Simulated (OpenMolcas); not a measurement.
Multiconfigurational calculation, with input and output: Cr³⁺

Cr³⁺, among 6 point charges of −1.5 e at 1.76 Å, octahedron (Oh), whose field is part of the energies. Computed at this level: state-averaged CASSCF, active space 3 electrons in the shell 3d, basis ANO-RCC-VDZP, DKH2 scalar Hamiltonian, spin-orbit coupling by RASSI with atomic mean-field integrals (OpenMolcas).

## Input
```
&GATEWAY
Coord
1

Cr 0.0 0.0 0.0
Basis=ANO-RCC-VDZP
Group=XYZ
NoMove
AngMom=0.0 0.0 0.0
AMFI
XField
3 Angstrom 0
1.760000 0.000000 0.000000 -1.500000
0.000000 1.760000 0.000000 -1.500000
0.000000 0.000000 1.760000 -1.500000
&SEWARD
&RASSCF
FileOrb=start.orb
Symmetry=1
Spin=4
nActEl=3 0 0
Inactive=3 6
Ras2=5 0
CIRoot=10 10 1
SDav=10
CIMx=300
Iter=120 100
PrWF=0.3
OrbListing=Nothing
MaxOrb=0
>>> COPY $Project.JobIph JOB001
&RASSCF
FileOrb=start.orb
Symmetry=1
Spin=2
nActEl=3 0 0
Inactive=3 6
Ras2=5 0
CIRoot=40 40 1
SDav=40
CIMx=300
Iter=120 100
PrWF=0.3
OrbListing=Nothing
MaxOrb=0
>>> COPY $Project.JobIph JOB002
&RASSI
NrOfJobIphs=2 10 40
1 2 3 4 5 6 7 8 9 10
1 2 3 4 5 6 7 8 9 10 11 12 13 14 15 16 17 18 19 20 21 22 23 24 25 26 27
28 29 30 31 32 33 34 35 36 37 38 39 40
IphNames
JOB001
JOB002
EJob
SpinOrbit
DIPRint=1.0
SOCoupling=1000.0
Subsets=2
Property=9
'ANGMOM' 1 'ANGMOM' 2 'ANGMOM' 3 'MLTPL  1' 1 'MLTPL  1' 2 'MLTPL  1' 3
'AMFI' 1 'AMFI' 2 'AMFI' 3
SOProperty=3
'ANGMOM' 1 'ANGMOM' 2 'ANGMOM' 3
```

The file start.orb holds starting orbitals from an earlier step. A driver script formed the levels outside the program, from RASSI's spin-orbit matrix and the active-space energies, averaged over the components of each term or state.

Command:
```bash
OMP_NUM_THREADS=1 MOLCAS_MEM=1689 MOLCAS_PROJECT=a pymolcas a.inp > a.log  # once for each step of the input, in one work folder
```

## Log (extracts)
```
--- SEWARD ---
Basis set label: CR.ANO-RCC...5S4P2D1F.

      Electronic valence basis set:
      ------------------
      Associated Effective Charge  24.000000 au
      Associated Actual Charge     24.000000 au
      Nuclear Model: Point charge

      Shell  nPrim  nBasis  Cartesian Spherical Contaminant
         s      21       5        X
         p      15       4        X
         d      10       2                 X
         f       6       1                 X
                  Relativistic Douglas-Kroll-Hess integrals:
                    - DKH order of Hamiltonian: 2
                    - DKH order of Properties : 0
                  Atomic mean-field integrals
--- RASSCF ---
Wave function specifications:
      -----------------------------

      Number of closed shell electrons          18
      Number of electrons in active shells       3
      Max number of holes in RAS1 space          0
      Max nr of electrons in RAS3 space          0
      Number of inactive orbitals                9
      Number of active orbitals                  5
      Number of secondary orbitals              20
      Spin quantum number                      1.5
      State symmetry                             1
Orbital specifications:
      -----------------------

      Symmetry species                           1   2
                                                ag  au
      Frozen orbitals                            0   0
      Inactive orbitals                          3   6
      Active orbitals                            5   0
      RAS1 orbitals                              0   0
      RAS2 orbitals                              5   0
      RAS3 orbitals                              0   0
      Secondary orbitals                         7  13
      Deleted orbitals                           0   0
      Number of basis functions                 15  19
      Number of CSFs                            10
      Number of root(s) required                10
      Iter CI   SX   CI       RASSCF       Energy    max ROT     max BLB   max BLB  Level Ln srch  Step   QN
          iter iter root      energy       change     param      element    value   shift minimum  type update
 Nr of preliminary CI iterations:   1
      Total energies have been shifted. Add                -1000.00 au
        1   1    6    0   -55.63217622    0.00E+00  -2.15E-01*   4  10 2 -3.83E-01*  0.22   0.00    SX    NO
        2   1    6    0   -55.84709334   -2.15E-01*  3.44E-02    5  11 2  1.86E-01*  0.49   0.00    SX    NO
        3   1    6    0   -55.86163324   -1.45E-02* -1.61E-02    4  10 2 -2.23E-02*  0.41   0.00    SX    NO
        4   1    5    0   -55.86260308   -9.70E-04*  2.72E-03    6  12 2  1.36E-02*  0.44   0.00    SX    NO
        5   1    5    0   -55.86268503   -8.19E-05*  9.56E-04    6  12 2 -2.20E-03*  0.43   0.81    QN   YES
        6   1    4    0   -55.86269212   -7.09E-06* -1.62E-04    3  10 1  2.20E-04*  0.43   1.07    QN   YES
        7   1    4    0   -55.86269225   -1.28E-07*  2.15E-05    3  10 1  6.94E-05   0.43   1.18    QN   YES
        8   1    3    0   -55.86269225   -4.51E-09  -1.73E-06    6   9 2 -4.65E-06   0.43   1.03    QN   YES
      Convergence after  8 iterations
        9   1    3    0   -55.86269225   -2.73E-11  -1.73E-06    6   9 2 -7.15E-07   0.43   1.03    QN   YES
      Natural orbitals and occupation numbers for root  1
      sym 1:   1.000000   1.000000  -0.000000   1.000000  -0.000000
      Natural orbitals and occupation numbers for root  2
      sym 1:   0.686265   1.000000   0.686265   0.313735   0.313735
      Natural orbitals and occupation numbers for root  3
      sym 1:   1.000000   0.248916   0.751084   0.751084   0.248916
::    RASSCF root number  1 Total energy:  -1055.92239804
::    RASSCF root number  2 Total energy:  -1055.89252870
::    RASSCF root number  3 Total energy:  -1055.89252870
::    RASSCF root number  4 Total energy:  -1055.89252870
::    RASSCF root number  5 Total energy:  -1055.87006606
::    RASSCF root number  6 Total energy:  -1055.87006606
::    RASSCF root number  7 Total energy:  -1055.87006606
::    RASSCF root number  8 Total energy:  -1055.80558006
::    RASSCF root number  9 Total energy:  -1055.80558006
::    RASSCF root number 10 Total energy:  -1055.80558006
--- RASSCF ---
Wave function specifications:
      -----------------------------

      Number of closed shell electrons          18
      Number of electrons in active shells       3
      Max number of holes in RAS1 space          0
      Max nr of electrons in RAS3 space          0
      Number of inactive orbitals                9
      Number of active orbitals                  5
      Number of secondary orbitals              20
      Spin quantum number                      0.5
      State symmetry                             1
Orbital specifications:
      -----------------------

      Symmetry species                           1   2
                                                ag  au
      Frozen orbitals                            0   0
      Inactive orbitals                          3   6
      Active orbitals                            5   0
      RAS1 orbitals                              0   0
      RAS2 orbitals                              5   0
      RAS3 orbitals                              0   0
      Secondary orbitals                         7  13
      Deleted orbitals                           0   0
      Number of basis functions                 15  19
      Number of CSFs                            40
      Number of root(s) required                40
      Iter CI   SX   CI       RASSCF       Energy    max ROT     max BLB   max BLB  Level Ln srch  Step   QN
          iter iter root      energy       change     param      element    value   shift minimum  type update
 Nr of preliminary CI iterations:   1
      Total energies have been shifted. Add                -1000.00 au
        1   1    3    0   -55.74829703    0.00E+00   1.51E-02    8  15 1 -1.31E-02*  0.42   0.00    SX    NO
        2   1    5    0   -55.74935848   -1.06E-03* -1.36E-03    6  12 2 -1.35E-02*  0.40   0.00    SX    NO
        3   1    5    0   -55.74944279   -8.43E-05* -1.30E-03    1  10 2 -1.29E-03*  0.41   0.00    SX    NO
        4   1    5    0   -55.74944988   -7.09E-06*  1.12E-04    6  12 2 -1.12E-03*  0.40   0.00    SX    NO
        5   1    4    0   -55.74945048   -6.07E-07*  1.03E-04    1  10 2 -1.18E-04*  0.41   0.91    QN   YES
        6   1    4    0   -55.74945054   -5.68E-08* -1.67E-05    7  14 1 -1.24E-05   0.41   1.15    QN   YES
        7   1    3    0   -55.74945054   -1.08E-09   2.88E-07    6   9 2  9.24E-07   0.41   1.01    QN   YES
      Convergence after  7 iterations
        8   1    3    0   -55.74945054   -2.27E-13   2.88E-07    6   9 2  1.71E-07   0.41   1.01    QN   YES
      Natural orbitals and occupation numbers for root  1
      sym 1:   0.078880   1.004876   0.924563   0.951450   0.040231
      Natural orbitals and occupation numbers for root  2
      sym 1:   0.040231   0.915716   0.969143   0.996030   0.078880
      Natural orbitals and occupation numbers for root  3
      sym 1:   0.067073   0.982196   0.947512   0.901874   0.101345
::    RASSCF root number  1 Total energy:  -1055.83328619
::    RASSCF root number  2 Total energy:  -1055.83328619
::    RASSCF root number  3 Total energy:  -1055.82914637
::    RASSCF root number  4 Total energy:  -1055.82914637
::    RASSCF root number  5 Total energy:  -1055.82914637
::    RASSCF root number  6 Total energy:  -1055.81485536
::    RASSCF root number  7 Total energy:  -1055.80876482
::    RASSCF root number  8 Total energy:  -1055.80876482
::    RASSCF root number  9 Total energy:  -1055.80876482
::    RASSCF root number 10 Total energy:  -1055.79670022
::    RASSCF root number 11 Total energy:  -1055.79670022
::    RASSCF root number 12 Total energy:  -1055.79670022
::    RASSCF root number 13 Total energy:  -1055.79423122
::    RASSCF root number 14 Total energy:  -1055.79423122
::    RASSCF root number 15 Total energy:  -1055.79423122
::    RASSCF root number 16 Total energy:  -1055.78513662
::    RASSCF root number 17 Total energy:  -1055.78513662
::    RASSCF root number 18 Total energy:  -1055.77218495
::    RASSCF root number 19 Total energy:  -1055.77218495
::    RASSCF root number 20 Total energy:  -1055.77218495
::    RASSCF root number 21 Total energy:  -1055.76293896
::    RASSCF root number 22 Total energy:  -1055.76293896
::    RASSCF root number 23 Total energy:  -1055.76293896
::    RASSCF root number 24 Total energy:  -1055.75615499
::    RASSCF root number 25 Total energy:  -1055.75615499
::    RASSCF root number 26 Total energy:  -1055.75615499
::    RASSCF root number 27 Total energy:  -1055.73500914
::    RASSCF root number 28 Total energy:  -1055.73500914
::    RASSCF root number 29 Total energy:  -1055.71144095
::    RASSCF root number 30 Total energy:  -1055.70814732
--- RASSI ---
SPIN-FREE ENERGIES:
  (Shifted by EMIN (a.u.) =      -1055.9223980405)

 SF State       Relative EMIN(au)   Rel lowest level(eV)    D:o, cm**(-1)      L_eff

     1             0.0000000000        0.0000000000              0.0000         3.0
     2             0.0298693447        0.8127862752           6555.5634         3.0
     3             0.0298693447        0.8127862752           6555.5634         3.0
     4             0.0298693447        0.8127862752           6555.5634         3.0
     5             0.0523319803        1.4240257277          11485.5421         2.9
     6             0.0523319803        1.4240257277          11485.5421         2.9
     7             0.0523319803        1.4240257277          11485.5421         2.9
    11             0.0891118464        2.4248568728          19557.7896         4.0
    12             0.0891118464        2.4248568728          19557.7896         4.0
    13             0.0932516682        2.5375071614          20466.3755         4.1
    14             0.0932516682        2.5375071614          20466.3755         4.1
    15             0.0932516682        2.5375071614          20466.3755         4.1
    16             0.1075426803        2.9263854111          23602.8901         4.0
    17             0.1136332214        3.0921174780          24939.6094         3.6
    18             0.1136332214        3.0921174780          24939.6094         3.6
    19             0.1136332214        3.0921174780          24939.6094         3.6
     8             0.1168179760        3.1787790649          25638.5822         1.1
     9             0.1168179760        3.1787790649          25638.5822         1.1
    10             0.1168179760        3.1787790649          25638.5822         1.1
    20             0.1256978183        3.4204118849          27587.4823         4.5
    21             0.1256978183        3.4204118849          27587.4823         4.5
    22             0.1256978183        3.4204118849          27587.4823         4.5
    23             0.1281668236        3.4875969404          28129.3664         3.9
    24             0.1281668236        3.4875969404          28129.3664         3.9
    25             0.1281668236        3.4875969404          28129.3664         3.9
    26             0.1372614207        3.7350735362          30125.3997         3.9
    27             0.1372614207        3.7350735362          30125.3997         3.9
    28             0.1502130950        4.0875065484          32967.9637         3.4
    29             0.1502130950        4.0875065484          32967.9637         3.4
    30             0.1502130950        4.0875065484          32967.9637         3.4
    31             0.1594590805        4.3391026308          34997.2229         4.7
    32             0.1594590805        4.3391026308          34997.2229         4.7
    33             0.1594590805        4.3391026308          34997.2229         4.7
    34             0.1662430549        4.5237039781          36486.1332         3.2
    35             0.1662430549        4.5237039781          36486.1332         3.2
    36             0.1662430549        4.5237039781          36486.1332         3.2
    37             0.1873889053        5.0991118805          41127.1109         3.6
    38             0.1873889053        5.0991118805          41127.1109         3.6
    39             0.2109570921        5.7404349142          46299.7300         3.0
    40             0.2142507172        5.8300590201          47022.5972         3.0
Eigenvalues of complex Hamiltonian:
   -----------------------------------
  (Shifted by EMIN (a.u.) =      -1055.9223980405)

 SO State       Relative EMIN(au)   Rel lowest level(eV)    D:o, cm**(-1)     J-value

     1            -0.0001384135        0.0000000000              0.0000         2.6
     2            -0.0001384135        0.0000000000              0.0000         2.7
     3            -0.0001384135        0.0000000000              0.0000         2.7
     4            -0.0001384135        0.0000000000              0.0000         2.6
     5             0.0292816774        0.8005614567           6456.9636         2.5
     6             0.0292816774        0.8005614567           6456.9636         2.5
     7             0.0296181508        0.8097173661           6530.8110         2.6
     8             0.0296181508        0.8097173661           6530.8110         2.6
     9             0.0296181508        0.8097173661           6530.8110         2.8
    10             0.0296181508        0.8097173661           6530.8110         2.8
    11             0.0299994963        0.8200943047           6614.5066         3.0
    12             0.0299994963        0.8200943047           6614.5066         3.0
    13             0.0299994963        0.8200943047           6614.5066         2.6
    14             0.0299994963        0.8200943047           6614.5066         2.6
    15             0.0301462153        0.8240867316           6646.7077         2.9
    16             0.0301462153        0.8240867316           6646.7077         2.9
    17             0.0513632733        1.4014322931          11303.3137         2.3
    18             0.0513632733        1.4014322931          11303.3137         2.3
    19             0.0514805418        1.4046233310          11329.0512         2.5
    20             0.0514805418        1.4046233310          11329.0512         2.4
    21             0.0514805418        1.4046233310          11329.0512         2.5
    22             0.0514805418        1.4046233310          11329.0512         2.4
    23             0.0529781670        1.4453757901          11657.7419         3.0
    24             0.0529781670        1.4453757901          11657.7419         3.1
    25             0.0529781670        1.4453757901          11657.7419         3.1
    26             0.0529781670        1.4453757901          11657.7419         3.1
    27             0.0538590170        1.4693449373          11851.0662         3.4
    28             0.0538590170        1.4693449373          11851.0662         3.4
    29             0.0889740657        2.4248740932          19557.9285         3.4
    30             0.0889740657        2.4248740932          19557.9285         3.4
    31             0.0889740657        2.4248740932          19557.9285         2.9
    32             0.0889740657        2.4248740932          19557.9285         2.9
    33             0.0930312319        2.5352752080          20448.3736         3.6
    34             0.0930312319        2.5352752080          20448.3736         3.6
    35             0.0930312319        2.5352752080          20448.3736         3.3
    36             0.0930312319        2.5352752080          20448.3736         3.3
    37             0.0936323249        2.5516317811          20580.2982         3.1
    38             0.0936323249        2.5516317811          20580.2982         3.1
    39             0.1077033535        2.9345239770          23668.5321         3.3
    40             0.1077033535        2.9345239770          23668.5321         3.3
    41             0.1133074216        3.0870184388          24898.4829         2.7
Weights of the five most important spin-orbit-free states for each spin-orbit state.

 SO State  Total energy (au)           Spin-free states, spin, and weights
 -------------------------------------------------------------------------------------------------------
    1        -0.000138       1 1.5  0.9962    3 1.5  0.0017    4 1.5  0.0014    2 1.5  0.0004   18 0.5  0.0001
    2        -0.000138       1 1.5  0.9962    2 1.5  0.0020    3 1.5  0.0011    4 1.5  0.0004   17 0.5  0.0001
    3        -0.000138       1 1.5  0.9962    2 1.5  0.0019    4 1.5  0.0009    3 1.5  0.0007   19 0.5  0.0001
    4        -0.000138       1 1.5  0.9962    4 1.5  0.0019    3 1.5  0.0012    2 1.5  0.0004   18 0.5  0.0001
    5         0.029282       4 1.5  0.3329    3 1.5  0.3329    2 1.5  0.3329    6 1.5  0.0004    7 1.5  0.0004
    6         0.029282       4 1.5  0.3329    2 1.5  0.3329    3 1.5  0.3329    7 1.5  0.0004    6 1.5  0.0004
    7         0.029618       4 1.5  0.5136    3 1.5  0.2922    2 1.5  0.1860    1 1.5  0.0034    6 1.5  0.0017
    8         0.029618       4 1.5  0.5496    2 1.5  0.2373    3 1.5  0.2048    1 1.5  0.0034    6 1.5  0.0016
    9         0.029618       3 1.5  0.4267    2 1.5  0.4182    4 1.5  0.1468    1 1.5  0.0034    5 1.5  0.0016
   10         0.029618       2 1.5  0.4808    3 1.5  0.3986    4 1.5  0.1123    1 1.5  0.0034    5 1.5  0.0015
   11         0.029999       4 1.5  0.5002    2 1.5  0.2596    3 1.5  0.2336    5 1.5  0.0022    7 1.5  0.0022
   12         0.029999       4 1.5  0.4876    2 1.5  0.2628    3 1.5  0.2429    5 1.5  0.0024    7 1.5  0.0017
```

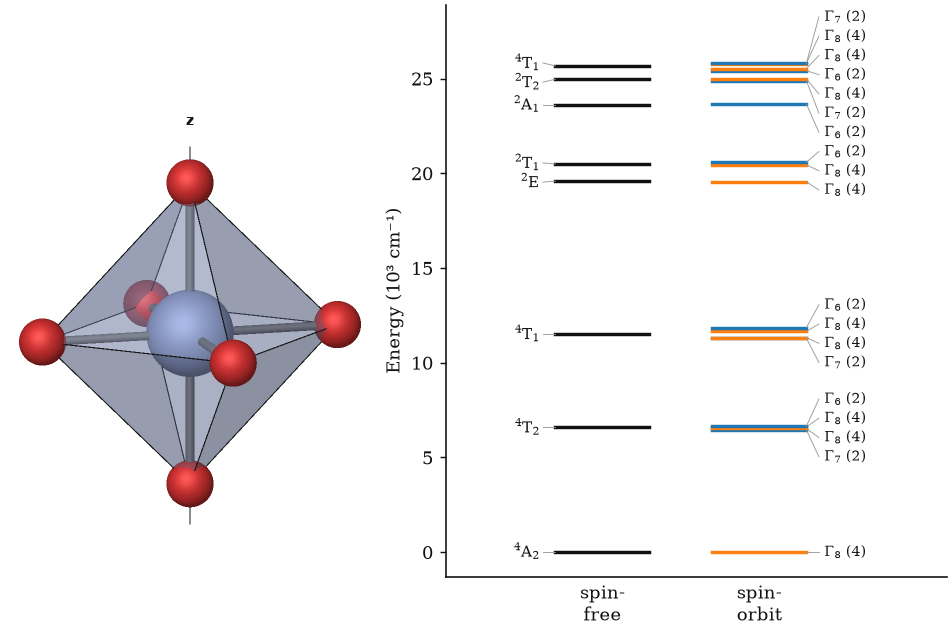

*Cr³⁺ (3d³) among 6 point charges of −1.5 e at 1.76 Å, arranged as: octahedron (Oh), with its levels. Labels give the representation in O, Td, D4 or D3 as the site allows (double group for half-integer spin) where it could be assigned and, in brackets, the degeneracy; spin-free states, where drawn, share the zero of the spin-orbit levels.*

The ground level is Γ₈, 4-fold degenerate, 100 % from states of spin multiplicity 4. The next level lies at 6,460 cm⁻¹ (Γ₇). The lowest spin-free state is ⁴A₂, from the free-ion F term; of the same spin there follow at 6,560 cm⁻¹ (⁴T₂), 11,500 cm⁻¹ (⁴T₁) and 25,600 cm⁻¹ (⁴T₁) above it.

## Key numbers

| quantity | value |
| --- | --- |
| outcome | converged |
| energy of the lowest spin-free term | −1055.92240 hartree |
| energy of the lowest spin-orbit level | −1055.92254 hartree |
| largest spread among components of a term | 0.0 cm⁻¹ |
| hardware | 1 thread of Arm Neoverse V2, 24 GiB of memory available, shared host |
| wall time | 8.2 s |

## Notes

Without dynamic correlation the splittings between terms come out too large, often by 20 to 50 %. Caveats: point charges lack covalency, field too small at true ligand charges.
